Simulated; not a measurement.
**CH₃+ (singlet): one geometry, many settings at distance C1–H4 = 1.745 Å**

Aim: run CH₃+ (singlet) at one geometry under a spread of methods and options, and see what each costs and gives.

Program: an electronic-structure code, Gaussian basis. Level of theory: the settings change from run to run. These are calculated values, not measurements.

13 further runs of the same task are left out: 6 that didn't finish, 7 set aside as unsound or not needed.

**1. The geometry**

The geometry derives from a PBE0/def2-TZVP stationary point (not a proven minimum). One bond is set to the value named and the two fragments are kept rigid.

4 atoms, charge 1, spin multiplicity 1.

Atoms are counted from 1 here; the program's logs count them from 0.

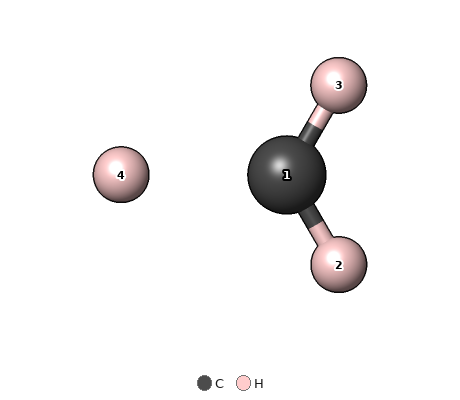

The geometry (carbon dark grey, hydrogen pink); atoms are numbered from 1 in the order of the file.

**2. CCSDT(Q)/B/6-31G***

Contents of in.yaml:

```yaml
crystal:
  periodic: [false, false, false]
  atoms:
    - {symbol: C, position_ang: [0.021365, 0.038116, -0.000121]}
    - {symbol: H, position_ang: [1.114517, 0.052013, -0.000355]}
    - {symbol: H, position_ang: [-0.537248, 0.977859, -0.002924]}
    - {symbol: H, position_ang: [-0.831853, -1.484061, 0.004724]}
basis:
  gaussian: {orbitals: "6-31G*"}
total_charge: 1
magnetization: {spin_polarized: true, initial_magnetization: 0}
hamiltonian: {xc: {name: B3LYP}}
correlation: {method: ccsdt_q_b, electrons: outside_noble_gas}
scf: {lower_state_search: off}
```

Command:

```console
$ dft run in.yaml --threads 1 --pin off --events-out ev --progress --plain --max-ram 2393MiB
```

The program printed, cut to the lines that bear on the results:

```text
Functional definition: B3LYP
  name "B3LYP"
  cite "Stephens, Devlin, Chabalowski & Frisch, J. Phys. Chem. 98, 11623 (1994) doi:10.1021/j100096a001"
  cite "Becke, Phys. Rev. A 38, 3098 (1988) doi:10.1103/PhysRevA.38.3098"
  cite "Lee, Yang & Parr, Phys. Rev. B 37, 785 (1988) doi:10.1103/PhysRevB.37.785"
  cite "Vosko, Wilk & Nusair, Can. J. Phys. 58, 1200 (1980) doi:10.1139/p80-159"
[...]
397 factors; integrals over basis functions are off by at most 5.0e-8 eV
[...]
mean field -1071.68097094 eV, -39.3835492705 hartree, gradient 9.9e-7 eV, S^2 0.000000; 0 other end points of the search recorded, 0 dependent functions left out
1 core orbitals not correlated: weight in the atoms' cores, before any rotation towards them, 1.000 or more for the frozen orbitals, at most 0.000 for the correlated occupied ones
reference -1064.25354330 eV, -39.1105963393 hartree; 3, 3 occupied and 17, 17 virtual orbitals, 397 factors
second order -3.01716236 eV of doubles, -0.10573270 eV of singles
cycle   1  -3.53216144 eV  change   -4.1e-1 eV  update   5.8e-2
[...]
cycle  14  -3.85034866 eV  change    4.2e-7 eV  update   8.1e-8
perturbative correction -0.00370478 eV, -0.0001361482 hartree
Total energy: -1068.10759674 eV, -39.2522301909 hartree
Checks for a lower state left out: stability, starts, cluster_reference, orbital_swaps, neighbouring_geometries, increment
```

It took 1.7 s on 1 thread of Intel Xeon Platinum 8488C, shared host.

From the report: ⟨S²⟩ of the determinant 0.000 (pure singlet: 0.00); correlation -3.8541 eV; T1 0.008; largest double amplitude 0.18. The orbitals are Kohn-Sham ones, so correlation energy and T1 don't compare with those on Hartree-Fock orbitals.

**3. MRCISD+Q(2,6)/def2-SVP**

Contents of in.yaml:

```yaml
crystal:
  periodic: [false, false, false]
  atoms:
    - {symbol: C, position_ang: [0.021365, 0.038116, -0.000121]}
    - {symbol: H, position_ang: [1.114517, 0.052013, -0.000355]}
    - {symbol: H, position_ang: [-0.537248, 0.977859, -0.002924]}
    - {symbol: H, position_ang: [-0.831853, -1.484061, 0.004724]}
basis:
  gaussian: {orbitals: def2-SVP}
total_charge: 1
hamiltonian: {pseudopotentials: {relativity: scalar}}
correlation: {method: fic_mrcisd_q, electrons: outside_noble_gas, active_space: {window: {electrons: 2, orbitals: 6}}}
```

Same command.

The program printed, cut to the lines that bear on the results:

```text
Functional definition: HF
  name "HF"
  cite "Fock, Z. Phys. 61, 126 (1930) doi:10.1007/BF01340294"
  parent pbe
[...]
306 factors; integrals over basis functions are off by at most 2.0e-3 eV
[...]
mean field -1064.05466157 eV, -39.1032875706 hartree, gradient 1.1e-6 eV, S^2 0.000000; 0 other end points of the search recorded, 0 dependent functions left out; unrestricted orbitals would lower it
reference -1064.05466157 eV, -39.1032875706 hartree; 4, 4 occupied and 25, 25 virtual orbitals, 306 factors
state -1065.28715677 eV, -39.1485809338 hartree
contracted CI cycle   1: correlation 0.00000000 eV, 0.0000000000 hartree, residual 1.45e1 eV
contracted CI cycle   2: correlation -2.53931888 eV, -0.0933182476 hartree, residual 3.25e0 eV
contracted CI cycle   3: correlation -2.67910744 eV, -0.0984553825 hartree, residual 1.19e0 eV
contracted CI cycle   4: correlation -2.69886860 eV, -0.0991815918 hartree, residual 4.42e-1 eV
contracted CI cycle   5: correlation -2.70154034 eV, -0.0992797762 hartree, residual 1.57e-1 eV
contracted CI cycle   6: correlation -2.70185776 eV, -0.0992914413 hartree, residual 5.55e-2 eV
contracted CI cycle   7: correlation -2.70189907 eV, -0.0992929594 hartree, residual 2.12e-2 eV
contracted CI cycle   8: correlation -2.70190564 eV, -0.0992932009 hartree, residual 8.74e-3 eV
contracted CI cycle   9: correlation -2.70190676 eV, -0.0992932421 hartree, residual 4.13e-3 eV
contracted CI cycle  10: correlation -2.70190703 eV, -0.0992932518 hartree, residual 1.88e-3 eV
contracted CI cycle  11: correlation -2.70190708 eV, -0.0992932536 hartree, residual 7.73e-4 eV
state -1065.28715677 eV, -39.1485809338 hartree; corrected -1068.10185858 eV, -39.2520193175 hartree
Total energy: -1068.10185858 eV, -39.2520193175 hartree
Relativity: scalar
```

It took 1.2 s on 1 thread of Intel Xeon Platinum 8488C, shared host.

From the report: 18 determinants; active occupations 1.90, 0.09, 0.01, 0.00, 0.00, 0.00.

**4. CCSD/cc-pVTZ**

Contents of in.yaml:

```yaml
crystal:
  periodic: [false, false, false]
  atoms:
    - {symbol: C, position_ang: [0.021365, 0.038116, -0.000121]}
    - {symbol: H, position_ang: [1.114517, 0.052013, -0.000355]}
    - {symbol: H, position_ang: [-0.537248, 0.977859, -0.002924]}
    - {symbol: H, position_ang: [-0.831853, -1.484061, 0.004724]}
basis:
  gaussian: {orbitals: cc-pVTZ, fitting: {mean_field: def2-universal-jkfit}}
total_charge: 1
magnetization: {spin_polarized: false}
hamiltonian: {xc: {name: r2SCAN}}
correlation: {method: ccsd, electrons: valence}
scf: {lower_state_search: full}
output: {forces: true}
```

Launched as before.

The program printed, cut to the lines that bear on the results:

```text
Functional definition: r2SCAN
  name "r2SCAN"
  cite "Furness, Kaplan, Ning, Perdew & Sun, J. Phys. Chem. Lett. 11, 8208 (2020) doi:10.1021/acs.jpclett.0c02405"
  cite "Furness, Kaplan, Ning, Perdew & Sun, J. Phys. Chem. Lett. 11, 9248 (2020) doi:10.1021/acs.jpclett.0c03077"
  parent r2scan
[...]
129 factors; integrals over basis functions are off by at most 1.4e0 eV
[...]
mean field -1071.03718076 eV, -39.3598904178 hartree, gradient 4.4e-6 eV, S^2 0.000000; 0 other end points of the search recorded, 0 dependent functions left out
1 core orbitals not correlated: weight in the atoms' cores, before any rotation towards them, 1.000 or more for the frozen orbitals, at most 0.000 for the correlated occupied ones
reference -1064.73526906 eV, -39.1282994344 hartree; 3, 3 occupied and 68, 68 virtual orbitals, 129 factors
second order -3.96375204 eV of doubles, -0.12664341 eV of singles
cycle   1  -4.50490277 eV  change   -4.2e-1 eV  update   5.2e-2
[...]
cycle   9  -4.73530419 eV  change    4.0e-6 eV  update   3.3e-6
[...]
Total energy: -1069.47057324 eV, -39.3023186535 hartree
Atom 0 at     0.021365     0.038116    -0.000121 Å, force    -1.999588    -3.567350     0.011356 eV/Å
Atom 1 at     1.114517     0.052013    -0.000355 Å, force    -0.066747    -0.252051     0.000789 eV/Å
Atom 2 at    -0.537248     0.977859    -0.002924 Å, force    -0.180177    -0.188472     0.000613 eV/Å
Atom 3 at    -0.831853    -1.484061     0.004724 Å, force     2.246511     4.007873    -0.012758 eV/Å
Dipole moment:    -0.064300    -0.114714     0.000365 e Å
```

It took 2.5 s on 1 thread of Intel Xeon Platinum 8488C, shared host.

From the report: correlation -4.7353 eV; T1 0.010; largest double amplitude 0.15. The orbitals are Kohn-Sham ones, so correlation energy and T1 don't compare with those on Hartree-Fock orbitals.

**5. CCSD(T) on RHF/pcseg-2**

Contents of in.yaml:

```yaml
crystal:
  periodic: [false, false, false]
  atoms:
    - {symbol: C, position_ang: [0.021365, 0.038116, -0.000121]}
    - {symbol: H, position_ang: [1.114517, 0.052013, -0.000355]}
    - {symbol: H, position_ang: [-0.537248, 0.977859, -0.002924]}
    - {symbol: H, position_ang: [-0.831853, -1.484061, 0.004724]}
basis:
  gaussian: {orbitals: pcseg-2}
total_charge: 1
magnetization: {spin_polarized: false}
correlation: {method: ccsd_t, electrons: valence}
accuracy: high
```

Launched as before.

The program printed, cut to the lines that bear on the results:

```text
Functional definition: HF
  name "HF"
  cite "Fock, Z. Phys. 61, 126 (1930) doi:10.1007/BF01340294"
  parent pbe
[...]
1209 factors; integrals over basis functions are off by at most 3.2e-9 eV
[...]
mean field -1064.86698544 eV, -39.1331399220 hartree, gradient 1.8e-8 eV, S^2 0.000000; 0 other end points of the search recorded, 0 dependent functions left out; unrestricted orbitals would lower it
1 core orbitals not correlated: weight in the atoms' cores, before any rotation towards them, 1.000 or more for the frozen orbitals, at most 0.000 for the correlated occupied ones
reference -1064.86698544 eV, -39.1331399220 hartree; 3, 3 occupied and 68, 68 virtual orbitals, 1209 factors
second order -3.79966534 eV of doubles, -0.00000000 eV of singles
cycle   1  -4.27264472 eV  change   -4.7e-1 eV  update   5.5e-2
[...]
cycle  21  -4.52395229 eV  change   4.6e-10 eV  update  4.1e-10
perturbative correction -0.11620504 eV, -0.0042704566 hartree
Total energy: -1069.50714277 eV, -39.3036625590 hartree
```

Wall time 1.7 s (1 thread of Intel Xeon Platinum 8488C, shared host); peak memory 0.3 GiB.

From the report: correlation -4.6402 eV; T1 0.011; largest double amplitude 0.14.

**6. CCSDT on UHF/def2-SVPD**

Edit in.yaml of step 5 so:

```diff
@@ -8,6 +8,7 @@
 basis:
-  gaussian: {orbitals: pcseg-2}
+  gaussian: {orbitals: def2-SVPD, point_charges: [{charge: -0.50, position_ang: [3.635, 0.225, -0.507]}]}
 total_charge: 1
-magnetization: {spin_polarized: false}
-correlation: {method: ccsd_t, electrons: valence}
+magnetization: {spin_polarized: true, initial_magnetization: 0}
+correlation: {method: ccsdt, electrons: valence}
 accuracy: high
+scf: {omitted_lower_state_checks: [cluster_reference]}
```

The command is unchanged.

The program printed, cut to the lines that bear on the results:

```text
Functional definition: HF
  name "HF"
  cite "Fock, Z. Phys. 61, 126 (1930) doi:10.1007/BF01340294"
  parent pbe
[...]
876 factors; integrals over basis functions are off by at most 3.1e-9 eV
[...]
mean field -1065.72636978 eV, -39.1647217141 hartree, gradient 1.7e-8 eV, S^2 0.145008; 3 other end points of the search recorded, 0 dependent functions left out
1 core orbitals not correlated: weight in the atoms' cores, before any rotation towards them, 1.000 or more for the frozen orbitals, at most 0.000 for the correlated occupied ones
reference -1065.72636978 eV, -39.1647217141 hartree; 3, 3 occupied and 40, 40 virtual orbitals, 876 factors
second order -3.04735088 eV of doubles, -0.00000000 eV of singles
cycle   1  -3.56606559 eV  change   -5.2e-1 eV  update   7.0e-2
[...]
cycle  26  -4.15076561 eV  change   1.6e-10 eV  update  5.3e-10
Total energy: -1069.87713539 eV, -39.3172595369 hartree
Checks for a lower state left out: cluster_reference
```

Wall time 12 s (1 thread of Intel Xeon Platinum 8488C, shared host); peak memory 0.29 GiB.

From the report: ⟨S²⟩ of the determinant 0.145 (pure singlet: 0.00); correlation -4.1508 eV; T1 0.064; largest double amplitude 0.17.

**7. All runs side by side**

```
                                         level         correlated  functions  energy (eV)   time
         CCSDT(Q)/B/6-31G* (on B3LYP orbitals)  outside noble gas         21   -1068.1076  1.7 s
       MRCISD+Q(2,6)/def2-SVP (relativity set)  outside noble gas         29   -1068.1019  1.2 s
             CCSD/cc-pVTZ (on r2SCAN orbitals)            valence         72   -1069.4706  2.5 s
                        CCSD(T) on RHF/pcseg-2            valence         72   -1069.5071  1.7 s
CCSDT on UHF/def2-SVPD (beside a point charge)            valence         44   -1069.8771   12 s
```

**8. What came out**

| quantity | value |
| --- | --- |
| runs | 5 |
| quickest | MRCISD+Q(2,6)/def2-SVP (relativity set), 1.2 s |
| slowest | CCSDT on UHF/def2-SVPD (beside a point charge), 12 s |

**Reading.** Total energies in different bases, with other cores or another treatment of relativity can't be set against each other. CCSDT on UHF/def2-SVPD (beside a point charge) took 9 times as long as MRCISD+Q(2,6)/def2-SVP (relativity set); the jobs differ in more than the method.
